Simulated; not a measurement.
# Which transitions make the dielectric constant of CdSe?

Cadmoselite (CdSe), hexagonal, space group P6₃mc (No. 186), a = 4.300 Å and c = 7.020 Å. The run used PBEsol, from independent transitions between the bands, on a mesh of 9 × 9 × 5 k-points with the bands interpolated in between, with Gaussian lines of 0.17 eV full width. The field points across the optic axis.

All transitions between bands add to the electrons' share of the dielectric constant, ε∞, each weighted by the inverse of its energy.

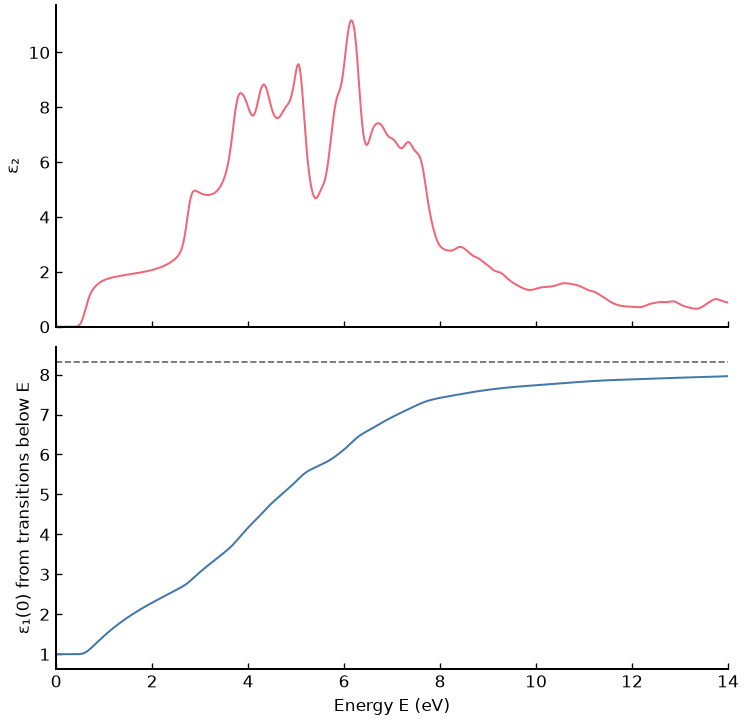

The lower curve adds up the transitions by ε₁(0) = 1 + (2/π) ∫ ε₂(E)/E dE, from zero to the energy on the axis. The dashed line marks where the run's own curve of ε₁ starts, 8.32. Half of what exceeds 1 is reached at 4.4 eV; transitions above 8 eV add 0.91. The integral ends at 7.96, so a small part comes from transitions beyond the plot. Weighted with E instead of 1/E, the same integral counts electrons: up to 14 eV it comes to 7.5 electrons for each CdSe.

Local fields, left out here, as a rule lower ε∞. The attraction between electron and hole is left out; it would move strength to lower energies. Since PBEsol tends to underestimate gaps, a measured ε∞ is probably lower.

Values given without a source come from calculations.

Cost of the run (SCF, optical response and bands, PBEsol, CdSe, 4 atoms, k-mesh 6×6×3, cutoff 420 eV, dense mesh 9×9×5): 87 s of wall time on 4 threads of Arm Neoverse V1, shared host.
